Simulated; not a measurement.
# Counting the atoms in a cell of HfNBr

HfNBr, orthorhombic, space group Pmmn (No. 59); a = 3.541 Å, b = 4.104 Å and c = 8.960 Å. Cell and atoms were relaxed with PBEsol.

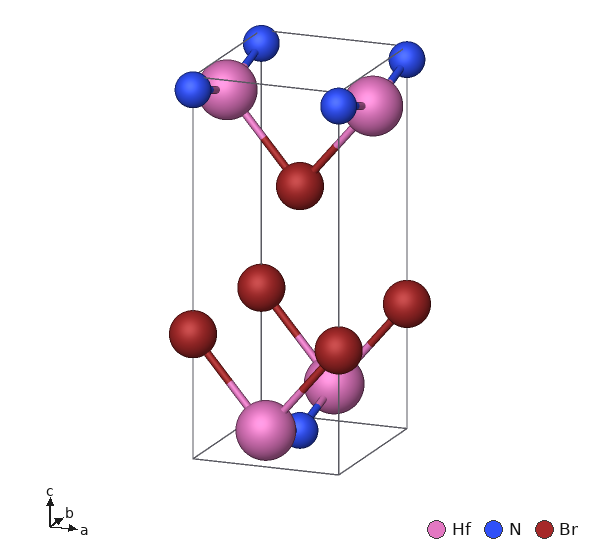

An atom on a face belongs half to this cell, one on an edge a quarter and one at a corner an eighth, since the neighbouring cells share it. That gives:

| element | place | drawn | share of each | atoms |
| --- | --- | --- | --- | --- |
| Hf | on a face | 4 | 1/2 | 2 |
| N | on an edge | 4 | 1/4 | 1 |
| N | inside | 1 | 1 | 1 |
| Br | on an edge | 4 | 1/4 | 1 |
| Br | inside | 1 | 1 | 1 |

So the cell holds 2 Hf, 2 N and 2 Br, which is two formula units of HfNBr.

Its volume is 130.20 Å³ and the atoms in it weigh 544.80 u, so the density is 544.80 × 1.6605 / 130.20 = 6.95 g/cm³.

The structure is taken as given: this run doesn't tell whether it is the form that the compound takes at room conditions.

Cost of the run (cell relaxation, PBEsol, HfBrN, 6 atoms, k-mesh 8×7×3, cutoff 420 eV): 80 s of wall time on 1 thread of Arm Neoverse V1, shared host.
